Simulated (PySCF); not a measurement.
# BHLYP/def2-TZVPPD run of AlH (SMILES [AlH])

What is the energy change on altering one bond length of AlH at BHLYP/def2-TZVPPD? The job is set up through a Python script.

The calculation is run with PySCF 2.14.0.

5 further runs of the same task are left out: 1 that didn't finish, 4 set aside as unsound or not needed. Runs told in other sessions of the task aren't counted.

## Step 1: The system as given

The species is AlH (2 atoms), meant as a singlet with charge 0. As SMILES, `[AlH]`. Geometry: a GFN2-xTB relaxation, a rough one for these elements and not checked as a minimum.

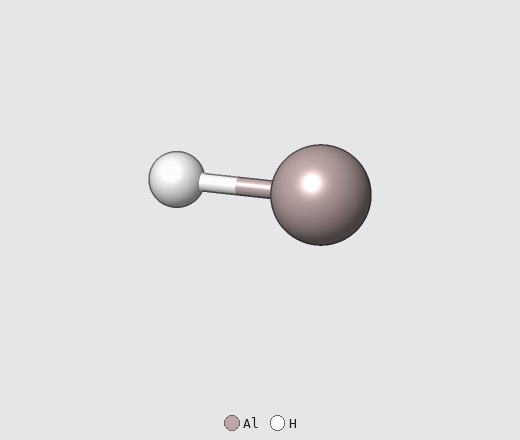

The structure, seen from a chosen angle (aluminium light grey, hydrogen white).

## Step 2: A single-point energy at BHLYP/def2-TZVPPD

The input, input.py:

```python
from pyscf import gto, dft

mol = gto.M(
    atom='''
Al   0.000000   0.000000   0.000000
H    0.000000   0.000000   1.613470
''',
    max_memory=1860,
    basis='def2-tzvppd',
    verbose=4,
    charge=0,
)

ks = dft.RKS(mol, xc='bhandhlyp')
ks.conv_tol = 1e-10
ks.grids.level = 5
ks.kernel()
if not ks.converged:
    ks = ks.newton().run(ks.mo_coeff, ks.mo_occ)

etot = ks.e_tot
print('E(%s) = %.9f' % ('BHLYP', etot))
```

Started as:

```
OMP_NUM_THREADS=1 python input.py
```

What it wrote:

```text
PySCF version 2.14.0

[INPUT] num. atoms = 2
[INPUT] num. electrons = 14
[INPUT] charge = 0
[INPUT] spin (= nelec alpha-beta = 2S) = 0
[INPUT] symmetry False subgroup None
[INPUT] Mole.unit = angstrom
[INPUT] Symbol           X                Y                Z      unit          X                Y                Z       unit  Magmom
[INPUT]  1 Al     0.000000000000   0.000000000000   0.000000000000 AA    0.000000000000   0.000000000000   0.000000000000 Bohr   0.0
[INPUT]  2 H      0.000000000000   0.000000000000   1.613470000000 AA    0.000000000000   0.000000000000   3.049016410202 Bohr   0.0

nuclear repulsion = 4.26367006635388
number of shells = 23
number of NR pGTOs = 88
number of NR cGTOs = 65
basis = def2-tzvppd
ecp = {}

******** <class 'pyscf.dft.rks.RKS'> ********
method = RKS
initial guess = minao
damping factor = 0
level_shift factor = 0
DIIS = <class 'pyscf.scf.diis.CDIIS'>
diis_start_cycle = 1
diis_space = 8
diis_damp = 0
SCF conv_tol = 1e-10
SCF conv_tol_grad = None
SCF max_cycles = 50
direct_scf = True
direct_scf_tol = 1e-13
XC library pyscf.dft.libxc version 7.0.0
    S. Lehtola, C. Steigemann, M. J.T. Oliveira, and M. A.L. Marques.,  SoftwareX 7, 1–5 (2018)
XC functionals = bhandhlyp
    Defined through Gaussian implementation.
radial grids:
    Treutler-Ahlrichs [JCP 102, 346 (1995); DOI:10.1063/1.469408] (M4) radial grids

becke partition: Becke, JCP 88, 2547 (1988); DOI:10.1063/1.454033
pruning grids: <function nwchem_prune>
grids dens level: 5
symmetrized grids: False
atomic radii adjust function: <function treutler_atomic_radii_adjust>
small_rho_cutoff = 0
Set gradient conv threshold to 1e-05
Initial guess from minao.
tot grids = 66592
init E= -242.822240659979
  HOMO = -0.195754186596011  LUMO = -0.0508987223555205  gap/eV = 3.94172
cycle= 1 E= -242.97480504135  delta_E= -0.153  |g|= 0.132  |ddm|= 0.828
  HOMO = -0.243247543228327  LUMO = -0.0413311795905183  gap/eV = 5.49442
cycle= 2 E= -242.981834372467  delta_E= -0.00703  |g|= 0.047  |ddm|= 0.234
  HOMO = -0.242518581223903  LUMO = -0.0357824500911687  gap/eV = 5.62558
cycle= 3 E= -242.982306894073  delta_E= -0.000473  |g|= 0.00792  |ddm|= 0.0572
  HOMO = -0.242960474157607  LUMO = -0.0354325183697094  gap/eV = 5.64712
cycle= 4 E= -242.982320522415  delta_E= -1.36e-05  |g|= 0.00133  |ddm|= 0.013
  HOMO = -0.24304861572393  LUMO = -0.0355353038501915  gap/eV = 5.64672
cycle= 5 E= -242.9823215325  delta_E= -1.01e-06  |g|= 0.000197  |ddm|= 0.00391
  HOMO = -0.243052028213476  LUMO = -0.0355510567102738  gap/eV = 5.64639
cycle= 6 E= -242.98232155059  delta_E= -1.81e-08  |g|= 2.74e-05  |ddm|= 0.000492
  HOMO = -0.243050804562118  LUMO = -0.0355522248219472  gap/eV = 5.64632
cycle= 7 E= -242.982321551295  delta_E= -7.06e-10  |g|= 4.07e-06  |ddm|= 0.000131
  HOMO = -0.243051456983228  LUMO = -0.0355528043838198  gap/eV = 5.64633
cycle= 8 E= -242.982321551319  delta_E= -2.36e-11  |g|= 4.92e-07  |ddm|= 3.11e-05
  HOMO = -0.243051404367955  LUMO = -0.0355527838006887  gap/eV = 5.64633
Extra cycle  E= -242.982321551318  delta_E= 4.26e-13  |g|= 1e-07  |ddm|= 2.08e-06
converged SCF energy = -242.982321551318
E(BHLYP) = -242.982321551
```

Run time: 2.3 s. Hardware: 1 thread of Arm Neoverse V2, shared host; peak memory 0.29 GiB.

## Step 3: The distorted shape, same level

The input, run.py:

```python
from pyscf import gto, dft

mol = gto.M(
    atom='''
Al     0.000000     0.000000    -0.806730
H      0.000000     0.000000     1.613470
''',
    charge=0,
    max_memory=1860,
    basis='def2-tzvppd',
    verbose=3,
)

calc0 = dft.RKS(mol)
calc0.xc = 'bhandhlyp'
calc0.grids.level = 5
calc0.conv_tol = 1e-10
calc0.kernel()
if not calc0.converged:
    calc0 = calc0.newton().run(calc0.mo_coeff, calc0.mo_occ)

e_final = calc0.e_tot
print('E = %.10f Eh' % e_final)
```

Started as:

```
OMP_NUM_THREADS=1 python run.py
```

What it wrote:

```text
converged SCF energy = -242.934994109368
E = -242.9349941094 Eh
```

It took 2.2 s on 1 thread of Arm Neoverse V2, shared host; peak memory 0.29 GiB.

## Step 4: What came out

Level: BHLYP/def2-TZVPPD.

| quantity | value |
| --- | --- |
| first shape: total energy | -242.98232 Eh |
| first shape: dipole moment | 0.01 D |
| first shape: HOMO energy | -6.61 eV |
| first shape: LUMO energy | -0.97 eV |
| first shape: HOMO–LUMO gap | 5.65 eV |
| distorted shape: total energy | -242.93499 Eh |
| distorted shape: dipole moment | 3.53 D |
| distorted shape: HOMO energy | -6.46 eV |
| distorted shape: LUMO energy | -1.44 eV |
| distorted shape: HOMO–LUMO gap | 5.02 eV |
| energy change with the Al1–H2 bond stretched from 1.613 to 2.420 Å | 1.288 eV |

**Reading.** With the Al1–H2 bond stretched from 1.613 to 2.420 Å the energy rises by 1.29 eV (124 kJ/mol). The first shape isn't relaxed at this level, so the change isn't measured from a minimum.
